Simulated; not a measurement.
**SrO (Fm-3m): V_O, q = +1**

One charge state (+1) of a vacancy in SrO (Fm-3m), run in a cell of 36 host atoms with 1 O taken out.

Main program and level: unnamed code; plane-wave PAW DFT, r2SCAN; relaxation and single points of a defect supercell at fixed charge in a uniform background.

### Step 1. Starting point

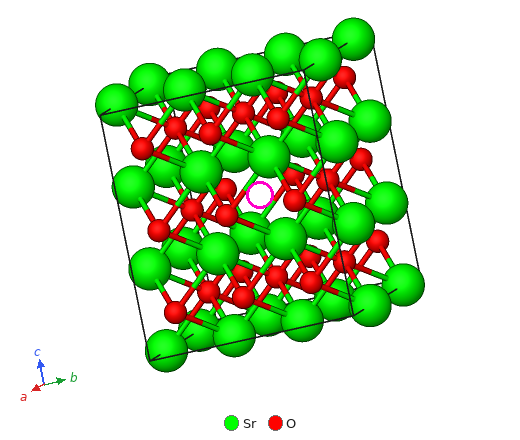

The starting structure, seen slightly off an axis (strontium green, oxygen red). A ring marks the centre wherever it is empty. Some periodic images of atoms are drawn too.

The cell holds 35 atoms: 18 Sr and 17 O. Cell: a = 7.298 Å, b = 10.947 Å, c = 10.947 Å, α = 60.0°, β = 60.0°, γ = 60.0°. It derives from SrO (space group Fm-3m). Nearest the centre at fractional (0.500, 0.333, 0.667): Sr9 at 2.58 Å, Sr23 at 2.58 Å, Sr11 at 2.58 Å, Sr5 at 2.58 Å, Sr21 at 2.58 Å, Sr27 at 2.58 Å, O20 at 3.65 Å, O6 at 3.65 Å. The cell carries charge +1.

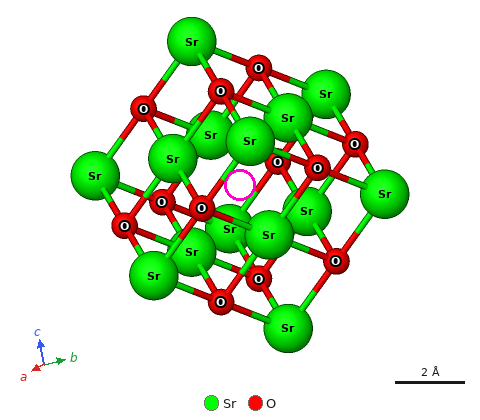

The atoms within 5 Å of the centre. A ring marks the centre wherever it is empty.

Structure file:

```xyz
35
Lattice="0.0000 5.1603 5.1603 7.7404 0.0000 7.7404 7.7404 7.7404 0.0000" Properties=species:S:1:pos:R:3 pbc="T T T"
Sr    2.5801    2.5801    2.5801
O     0.0000    0.0000    0.0000
Sr    5.1603    5.1603    2.5801
O     2.5801    2.5801    0.0000
Sr    7.7404    7.7404    2.5801
O     5.1603    5.1603    0.0000
Sr    5.1603    2.5801    5.1603
O     2.5801    0.0000    2.5801
Sr    7.7404    5.1603    5.1603
O     5.1603    2.5801    2.5801
Sr   10.3205    7.7404    5.1603
O     7.7404    5.1603    2.5801
Sr    7.7404    2.5801    7.7404
O     5.1603    0.0000    5.1603
Sr   10.3205    5.1603    7.7404
O     7.7404    2.5801    5.1603
Sr   12.9007    7.7404    7.7404
O    10.3205    5.1603    5.1603
Sr    2.5801    5.1603    5.1603
O     0.0000    2.5801    2.5801
Sr    5.1603    7.7404    5.1603
O     2.5801    5.1603    2.5801
Sr    7.7404   10.3205    5.1603
O     5.1603    7.7404    2.5801
Sr    5.1603    5.1603    7.7404
O     2.5801    2.5801    5.1603
Sr    7.7404    7.7404    7.7404
O     5.1603    5.1603    5.1603
Sr   10.3205   10.3205    7.7404
Sr    7.7404    5.1603   10.3205
O     5.1603    2.5801    7.7404
Sr   10.3205    7.7404   10.3205
O     7.7404    5.1603    7.7404
Sr   12.9007   10.3205   10.3205
O    10.3205    7.7404    7.7404
```

Known beforehand: the electronic dielectric constant, 3.86, and the static one, 21.43, computed on the host (DFPT, PBEsol, on the r2SCAN cell), and a cell off the functional's own equilibrium shifts the ionic part.

The cell's shortest repeat is 7.3 Å.

The run is spin-polarised, with the moment locked to 1 μB.

### Step 2. Relaxation, r2SCAN

Each atom starts 0.05 Å or so off its site in a random direction: a symmetric start keeps its symmetry, and would miss off-centre moves and Jahn–Teller distortions. Forces are taken at one point at (¼, ¼, ¼). The cell holds 1 electron fewer than the neutral one, with a uniform background that keeps it neutral on the whole. The electron count is odd, so at least one spin is unpaired; this run locks the moment at 1 μB.

File qp1_M1.relax/input.yaml:

```yaml
crystal:
  lattice:
    - [0.0, 2.58013597, 2.58013597]
    - [2.58013597, 0.0, 2.58013597]
    - [2.58013597, 2.58013597, 0.0]
  atoms:
    - { symbol: Sr, position: [0.5, 0.5, 0.5] }
    - { symbol: O, position: [0.0, 0.0, 0.0] }
  supercell: [2, 3, 3]
  defects: [{ vacancy: 29 }]
total_charge: 1
basis:
  ecutwfc: 500
  xc_grid: 2
hamiltonian:
  xc: r2scan
  pseudopotentials: { kind: paw, paw: { folder: soft_1 } }
kpoints:
  mp_grid: { grid: [1, 1, 1], shift: [0.25, 0.25, 0.25] }
magnetization:
  spin_polarized: true
  initial_magnetization: 1
  spin_locking: { lock_magnetization: hard }
scf:
  occupations: { method: fixed }
  max_iter: 60
output:
  forces: true
  charged_corrections: { epsilon: 3.86, static_epsilon: 21.43 }
relax:
  f_tol: 0.02
  max_steps: 80
  random_displacement: { amplitude: 0.05, seed: 5269 }
checkpoint:
  write: "../qp1_M1.relax.run"
  compress: false
  write_wavefunctions: true
  write_every: 100000
```

Run with:

```sh
$ dft run input.yaml --threads 4 --pin off --max-ram 7536MiB --backend cpu --events-out ev --progress --plain --runs-dir out
```

Numbers of over 12 decimals in the logs are rounded to 6 here.

Log:

```text
[... repeated set-up lines and file paths are left out, and long positions are rounded to six places ...]
Warning: This run holds its total moment fixed (magnetization.spin_locking.lock_magnetization: hard) and mixes its density by anderson or broyden (scf.mixing.algorithm, typed or taken by auto). [...]
Engine: dft, aarch64-unknown-linux-gnu
Pseudopotentials: kind: paw
Pseudopotential: Sr, paw, valence charge 10, recommended cutoff 500 eV (meta_gga), soft_1/Sr.paw
Pseudopotential: O, paw, valence charge 6, recommended cutoff 500 eV (meta_gga), soft_1/O.paw
Functional definition: r2SCAN
  parameter k0 = 0.174
  parameter k1 = 0.065
  parameter a1 = 4.9479
  exchange = r2scan_x(k0 = k0, k1 = k1, a1 = a1)
  correlation = r2scan_c
Crystal: 35 atoms, lattice volume = 618.344 Å³
Basis set: ecut = 500 eV, 15681 PW (Γ), exchange–correlation on 108×160×160 points (8 copies of the dense FFT grid, shifted against one another)
Bands: 176, of which v1, the nominal top of the filled ones, is band 141 counted from 1 (140 counted from 0)
Symmetry: 1 space group operations
k-points: 1
Non-local potential: Sr, projectors of the file, l = 0: 3, l = 1: 2, l = 2: 2
Non-local potential: O, projectors of the file, l = 0: 2, l = 1: 2, l = 2: 1
PAW form: soft (Blöchl's): semilocal exchange-correlation on the pseudo side does not see the compensation charge
PAW frozen core: Sr, regenerated for the run's functional (the file was generated under x = pbe(κ = 0.804, μ = 0.219515), c = pbe(β = 0.066725))
PAW frozen core: O, regenerated for the run's functional (the file was generated under x = pbe(κ = 0.804, μ = 0.219515), c = pbe(β = 0.066725))
PAW one-centre angular grid: Sr, 302 points (default); XC on 160 Gauss nodes
PAW one-centre angular grid: O, 302 points (default); XC on 160 Gauss nodes
Initial density: superposition of atomic densities (chi_scale 0.1, normalization cell, long waves kept (reshape's long-wave potential 0.35 eV rms))
Starting moments: Σ|m| = 1 μB on 35 of 35 sites
Initial wavefunctions: pseudopotential atomic-orbital guess
Functional: x = r2scan, c = r2scan; τ floored in thin density (d = 2e-4 eV/Å³)
SCF iter   1: F=—  HF=-73724.883312 eV  |F-HF|=—  |Δ(HF+E_count)|=         —  Δρ=3.73e-2 (↑3.72e-2 ↓3.73e-2)  dr2=2.92e1  dr2_τ=3.15e-1  dr2_m=4.38e-2  M=1.000 μB ∫|m|=1.064 μB  β_m=1.20  ethr=3.10e-3  ⟨swp⟩=7.0  Hψ=1276  notcnv=0  defer=56
preconditioner: auto → Resta (q_TF=auto, 2.392 Å⁻¹)  ε∞=3.3  [insulator: Δε(μ)=0.887 eV  Ē_g=15.574 eV  n_scr=126 (ndim 8)  ℏωp=23.4 eV  f_vac=0.000  ε∞_Penn≈3.3]
spin=Collinear: Resta preconditioning applied to the charge; magnetization (m = ρ↑ − ρ↓) channel mixes plain (no charge-response kernel on spin).
SCF iter   2: F=—  HF=-73723.371787 eV  |F-HF|=—  |Δ(HF+E_count)|=    1.51e0  Δρ=1.58e-2 (↑1.58e-2 ↓1.56e-2)  dr2=6.59e0  dr2_τ=1.20e-1  dr2_m=4.25e-3  M=1.000 μB ∫|m|=1.123 μB  β_m=1.20  ethr=3.10e-3  ⟨swp⟩=4.0  Hψ=742  notcnv=0  defer=64  κ⁻¹=1.0e0(r=1)
SCF iter   3: F=—  HF=-73723.490448 eV  |F-HF|=—  |Δ(HF+E_count)|=   1.19e-1  Δρ=1.05e-2 (↑1.05e-2 ↓1.05e-2)  dr2=3.29e0  dr2_τ=3.70e-2  dr2_m=1.46e-4  M=1.000 μB ∫|m|=1.078 μB  β_m=1.20  ethr=2.35e-3  ⟨swp⟩=2.5  Hψ=309  notcnv=0  defer=64  κ⁻¹=3.4e-2(r=2)
SCF iter   4: F=—  HF=-73724.348484 eV  |F-HF|=—  |Δ(HF+E_count)|=   8.58e-1  Δρ=3.62e-3 (↑3.62e-3 ↓3.60e-3)  dr2=3.45e-1  dr2_τ=3.48e-3  dr2_m=4.38e-4  M=1.000 μB ∫|m|=1.037 μB  β_m=1.20  ethr=1.17e-3  ⟨swp⟩=3.0  Hψ=521  notcnv=0  defer=67  κ⁻¹=8.1e-3(r=3)
SCF iter   5: F=—  HF=-73724.414552 eV  |F-HF|=—  |Δ(HF+E_count)|=   6.61e-2  Δρ=2.05e-3 (↑2.04e-3 ↓2.05e-3)  dr2=6.78e-2  dr2_τ=1.22e-3  dr2_m=4.27e-5  M=1.000 μB ∫|m|=1.040 μB  β_m=1.20  ethr=1.23e-4  ⟨swp⟩=3.5  Hψ=533  notcnv=0  defer=67  κ⁻¹=7.6e-4(r=4)
SCF iter   6: F=—  HF=-73724.441585 eV  |F-HF|=—  |Δ(HF+E_count)|=   2.70e-2  Δρ=6.61e-4 (↑6.61e-4 ↓6.15e-4)  dr2=6.42e-3  dr2_τ=1.41e-4  dr2_m=1.13e-4  M=1.000 μB ∫|m|=1.044 μB  β_m=1.20  ethr=2.41e-5  ⟨swp⟩=3.5  Hψ=462  notcnv=0  defer=67  κ⁻¹=2.2e-4(r=5)
SCF iter   7: F=—  HF=-73724.445371 eV  |F-HF|=—  |Δ(HF+E_count)|=   3.79e-3  Δρ=2.24e-4 (↑2.24e-4 ↓2.22e-4)  dr2=7.78e-4  dr2_τ=2.18e-5  dr2_m=6.16e-6  M=1.000 μB ∫|m|=1.041 μB  β_m=1.20  ethr=2.28e-6  ⟨swp⟩=2.5  Hψ=713  notcnv=0  defer=67  κ⁻¹=3.2e-5(r=6)
SCF iter   8: F=—  HF=-73724.445404 eV  |F-HF|=—  |Δ(HF+E_count)|=   3.39e-5  Δρ=1.45e-4 (↑1.45e-4 ↓1.45e-4)  dr2=2.68e-4  dr2_τ=7.70e-6  dr2_m=1.40e-6  M=1.000 μB ∫|m|=1.040 μB  β_m=1.20  ethr=2.77e-7  ⟨swp⟩=2.5  Hψ=492  notcnv=0  defer=67  κ⁻¹=6.9e-6(r=7)
SCF iter   9: F=—  HF=-73724.445577 eV  |F-HF|=—  |Δ(HF+E_count)|=   1.73e-4  Δρ=4.57e-5 (↑4.47e-5 ↓4.57e-5)  dr2=2.44e-5  dr2_τ=8.67e-7  dr2_m=2.64e-7  M=1.000 μB ∫|m|=1.039 μB  β_m=1.20  ethr=9.53e-8  ⟨swp⟩=2.0  Hψ=558  notcnv=0  defer=67  κ⁻¹=6.5e-7(r=8)
SCF iter  10: F=-73724.445583 eV  HF=-73724.445583 eV  |F-HF|=3.45e-7  |Δ(HF+E_count)|=   6.16e-6  Δρ=2.24e-5 (↑2.24e-5 ↓2.21e-5)  dr2=8.26e-6  dr2_τ=1.77e-7  dr2_m=2.03e-8  M=1.000 μB ∫|m|=1.039 μB  ethr=3.56e-9  ⟨swp⟩=4.5  Hψ=1089  notcnv=0
SCF 1 converged in 10 iterations: F = -73724.445583 eV  dr2 = 8.26e-6
  greatest PAW one-centre occupation: 0.989 electrons in one spin orbital (limit 2), on the Sr atom at site 10 (counted from 0), in its partial waves of l = 0
relax step   1: F+E_penalty+E_count = -73724.44558289 eV  Δ(F+E_penalty+E_count) = +0.000e0 eV  max|allowed force component| = 1.431e0 eV/Å  Δτ_max = 0.0000 Å  (10 SCF iters, dr2 threshold 1.00e-5 eV, accepted)
[... the SCF cycles and remarks between the steps are left out from here to the last step ...]
relax step   2: F+E_penalty+E_count = -73724.84637479 eV  Δ(F+E_penalty+E_count) = -4.008e-1 eV  max|allowed force component| = 1.040e0 eV/Å  Δτ_max = 0.1949 Å  (7 SCF iters, dr2 threshold 1.00e-4 eV, accepted)
relax step   3: F+E_penalty+E_count = -73725.19643992 eV  Δ(F+E_penalty+E_count) = -3.501e-1 eV  max|allowed force component| = 7.848e-2 eV/Å  Δτ_max = 0.0722 Å  (7 SCF iters, dr2 threshold 6.75e-5 eV, accepted)
SCF iter   1: F=—  HF=-73725.192960 eV  |F-HF|=—  |Δ(HF+E_count)|=         —  Δρ=2.31e-4 (↑2.25e-4 ↓2.31e-4)  dr2=1.37e-3  dr2_τ=3.06e-3  dr2_m=4.05e-6  M=1.000 μB ∫|m|=1.033 μB  β_m=1.20  ethr=7.57e-6  ⟨swp⟩=7.0  Hψ=940  notcnv=0  defer=67
SCF iter   2: F=—  HF=-73725.196985 eV  |F-HF|=—  |Δ(HF+E_count)|=   4.03e-3  Δρ=1.53e-4 (↑1.48e-4 ↓1.53e-4)  dr2=6.30e-4  dr2_τ=5.88e-6  dr2_m=7.99e-7  M=1.000 μB ∫|m|=1.033 μB  β_m=1.20  ethr=4.87e-7  ⟨swp⟩=2.5  Hψ=662  notcnv=0  defer=67  κ⁻¹=1.0e0(r=1)
[...]
SCF iter   1: F=—  HF=-73725.197912 eV  |F-HF|=—  |Δ(HF+E_count)|=         —  Δρ=1.60e-6 (↑1.60e-6 ↓1.59e-6)  dr2=3.17e-8  dr2_τ=7.02e-10  dr2_m=1.09e-10  M=1.000 μB ∫|m|=1.033 μB  β_m=1.20  ethr=1.13e-11  ⟨swp⟩=1.0  Hψ=982  notcnv=0
SCF iter   2: F=-73725.197912 eV  HF=-73725.197912 eV  |F-HF|=6.65e-9  |Δ(HF+E_count)|=   3.89e-9  Δρ=1.17e-6 (↑1.17e-6 ↓1.16e-6)  dr2=1.80e-8  dr2_τ=3.91e-10  dr2_m=3.44e-12  M=1.000 μB ∫|m|=1.033 μB  ethr=1.13e-11  ⟨swp⟩=3.0  Hψ=822  notcnv=0
SCF 5 converged in 2 iterations: F = -73725.197912 eV  dr2 = 1.80e-8
NSCF: frozen V_eff on 1 k-points
the band table was solved once a step of the walk had ended and its energy, with any forces and stress, was formed, with the checks that follow a solve (1414 applications of the Hamiltonian). They found nothing against the state; [...]
SCF converged after 2 iterations
Stability not checked: this state was not tested for a lower state beside it, because the mixer in use, unlike msr1, does not test its closes by its own steps (another_mixer; see scf.mixing.algorithm and scf.lower_state_search)
Magnetization: 1.0000 μB (141.0000 up, 140.0000 down)
Absolute magnetization: 1.0318 μB (∫|ρ↑−ρ↓|, with the PAW one-centre terms)
Spin contamination: 0.0010 ħ² per cell (⟨S²⟩ above its minimum at these occupations)
Per-site moments (μB) at R_I (Å): [(5.741088114335181e-5, 1.057245), (0.011188, 1.019075), (-8.947540465908027e-5, 1.061869), [... 32 left out ...]
Free energy (F): -73725.197912 eV
Harris-Foulkes:  -73725.197912 eV  (|F-HF|=6.65e-9)
Internal energy: -73725.197912 eV  (E = F + TS)
E sigma→0 (E₀):  -73725.197912 eV
Fermi energy:    9.246335 (↑ 9.246335, ↓ 7.343200) eV
--- Per-component energies (eV) ---
  E_band       = -1316.155562
  E_kinetic    = 7117.899430
  E_local      = -16184.954843  (includes V_loc(G=0)·N_el)
  E_nonlocal   = 5061.968427
  E_hartree    = 4399.698982
  E_xc         = -4204.330882
  E_vxc        = -4848.030004  (∫ρ·V_xc dr)
  E_paw        = -51608.319845  (= ΣΔE_a)
  E_vpaw       = -1539.838395  (= ΣTr[D̂ρ^β])
  E_aug_tail   = 0.004723  (compensation charges beyond the density's cutoff)
  E_vtau       = 277.397438  (kinetic-family band-sum trace: ∫τ·v_τ [+ j·A + Jᵃ·Aᵃ] dr)
  E_ewald      = -18303.992252
  E_core_change = -3.171651  (= ΣΔE_core)
  E_smearing   = -0.000000  (= −TS)
  E_closure    = 0.000000  (closes the sum)
  E_deformation_potential = 18.421960  (in the stress; not in F)
  Σ components = -73725.197912   (vs F -73725.197912, Δ=0.00e0)
--- Forces (eV/Å), atoms counted from 1 ---
  atom   1  Sr     0.00112977     0.00048819    -0.00149997
  atom   2  O     -0.00012863    -0.00243470     0.00282509
  atom   3  Sr    -0.00031695    -0.00110454    -0.00009477
  atom   4  O     -0.00055994     0.00116436     0.00150544
  atom   5  Sr     0.00110272     0.00051090    -0.00251565
  atom   6  O      0.00021082    -0.00032478     0.00099964
  atom   7  Sr    -0.00019183    -0.00075864     0.00023954
  atom   8  O     -0.00060373    -0.00009564     0.00092231
  atom   9  Sr     0.00030630    -0.00109257    -0.00021735
  atom  10  O     -0.00099592    -0.00029033     0.00063944
  atom  11  Sr     0.00103356    -0.00082976     0.00008778
  atom  12  O     -0.00072918     0.00096801     0.00098644
  atom  13  Sr     0.00048963    -0.00092111    -0.00036620
  atom  14  O      0.00014504    -0.00017786     0.00004249
  atom  15  Sr     0.00101189    -0.00078218    -0.00054854
  atom  16  O     -0.00017928     0.00241869    -0.00186526
  atom  17  Sr    -0.00088752    -0.00062793    -0.00070531
  atom  18  O      0.00054778     0.00054818    -0.00030458
  atom  19  Sr     0.00003328    -0.00013597    -0.00045935
  atom  20  O      0.00017574    -0.00100427     0.00100664
  atom  21  Sr    -0.00011816    -0.00022458     0.00039259
  atom  22  O      0.00056767    -0.00087207    -0.00074854
  atom  23  Sr     0.00073056     0.00174878    -0.00121627
  atom  24  O      0.00096682    -0.00070866     0.00196729
  atom  25  Sr    -0.00071917    -0.00082685     0.00019069
  atom  26  O     -0.00149361    -0.00079897     0.00055456
  atom  27  Sr     0.00057922    -0.00114744     0.00161914
  atom  28  O      0.00058090     0.00172849     0.00025697
  atom  29  Sr     0.00211959    -0.00011182    -0.00021056
  atom  30  Sr     0.00007836    -0.00044781    -0.00058834
  atom  31  O     -0.00205369     0.00060648     0.00175538
  atom  32  Sr     0.00129468    -0.00007754    -0.00039917
  atom  33  O     -0.00064624     0.00140968    -0.00047690
  atom  34  Sr    -0.00142091    -0.00032047    -0.00057898
  atom  35  O     -0.00106748     0.00082978    -0.00085453
  max |Σ_I F_I| component: 3.69e-3 eV/Å
--- Charged-cell corrections in eV (Makov–Payne, q = +1.000 e, ε = 21.430) ---
  F (periodic)     = -73725.197912  (uncorrected; the corrections below are reported, never added to it)
  E_corr1          = +0.110590  (monopole, q²α_M/2εL)
  F Makov-Payne    = -73725.087321  (F + E_corr1; no measured alignment; for a localised charge, not one spread in a band: unchecked)
  no potential alignment in this run, which stands beside a crystal: run the host's input off dft write-host-input, and read the two finished runs by dft place-levels (neither reads a slab, a wire or a sheet, whose cell leaves a vacuum)
--- Band table (eV) ---
  k-point 0 ↑: bands = ["-26.0432", "-26.0175", "-25.9960", "-25.9791", [... 168 left out ...] "15.2216", "15.3431", "15.4085", "15.5895"]
  k-point 0 ↓: bands = ["-26.0187", "-25.9926", "-25.9708", "-25.9541", [... 168 left out ...] "15.2421", "15.3524", "15.4201", "15.5985"]
--- Relaxed structure (4 steps of the walk, 4 accepted, 0 SCFs on fresh bases) ---
  F+E_penalty+E_count = -73725.19791166 eV   max|allowed force component| = 2.759e-3 eV/Å
  atoms:
    - { symbol: Sr, position: [0.253326, 0.166840, 0.165256] }
    - { symbol: O, position: [0.001246, 0.000256, -0.000379] }
    - { symbol: Sr, position: [0.250073, 0.166727, 0.500608] }
    - { symbol: O, position: [0.000407, -0.000506, 0.333297] }
    - { symbol: Sr, position: [0.241298, 0.159386, 0.840943] }
    - { symbol: O, position: [-0.002472, 0.001798, 0.667548] }
    - { symbol: Sr, position: [0.254468, 0.498952, 0.165123] }
    - { symbol: O, position: [0.004860, 0.332336, -0.001904] }
    - { symbol: Sr, position: [0.241248, 0.507139, 0.493206] }
    - { symbol: O, position: [-0.002479, 0.333699, 0.335680] }
    - { symbol: Sr, position: [0.237686, 0.507874, 0.841721] }
    - { symbol: O, position: [0.001148, 0.333050, 0.666856] }
    - { symbol: Sr, position: [0.252445, 0.832959, 0.166789] }
    - { symbol: O, position: [0.001964, 0.666546, 0.000450] }
    - { symbol: Sr, position: [0.253367, 0.831446, 0.500653] }
    - { symbol: O, position: [0.001174, 0.665795, 0.334102] }
    - { symbol: Sr, position: [0.254507, 0.831255, 0.832818] }
    - { symbol: O, position: [0.004863, 0.664239, 0.666166] }
    - { symbol: Sr, position: [0.747944, 0.167106, 0.168600] }
    - { symbol: O, position: [0.501241, 0.001843, -0.001962] }
    - { symbol: Sr, position: [0.764760, 0.158171, 0.491985] }
    - { symbol: O, position: [0.502967, -0.000794, 0.333025] }
    - { symbol: Sr, position: [0.761232, 0.158934, 0.840465] }
    - { symbol: O, position: [0.501107, 0.001644, 0.667271] }
    - { symbol: Sr, position: [0.749097, 0.499232, 0.168445] }
    - { symbol: O, position: [0.501287, 0.332647, -0.001779] }
    - { symbol: Sr, position: [0.761167, 0.506660, 0.492749] }
    - { symbol: O, position: [0.501060, 0.333435, 0.335486] }
    - { symbol: Sr, position: [0.752403, 0.499291, 0.833104] }
    - { symbol: Sr, position: [0.750030, 0.833126, 0.166905] }
    - { symbol: O, position: [0.499426, 0.666844, 0.000740] }
    - { symbol: Sr, position: [0.748020, 0.834772, 0.500902] }
    - { symbol: O, position: [0.501155, 0.664259, 0.335656] }
    - { symbol: Sr, position: [0.749144, 0.834602, 0.833071] }
    - { symbol: O, position: [0.501276, 0.664412, 0.666471] }
```

Wall time 2.6 min (4 threads of Arm Neoverse N1, shared host); peak memory 2 GiB; 10 min of CPU time.

(Part 1 of 2 ends here.)

[Logs are printed without paths, hosts, clocks, repeated set-up lines and the standing remarks that a program may print on its own settings, such as how far it seeks lower states.]

[Hosts, paths, dates, database ids (printed as entryN), source tags and the programs' standing remarks are cut or masked in the printed files.]

[A defect's name tells the site on which it was built; relaxed atoms can leave that site.]

[For some hosts the program warned that the k-mesh of the response run may be too coarse for force constants and the static dielectric constant; such warnings are not shown here.]
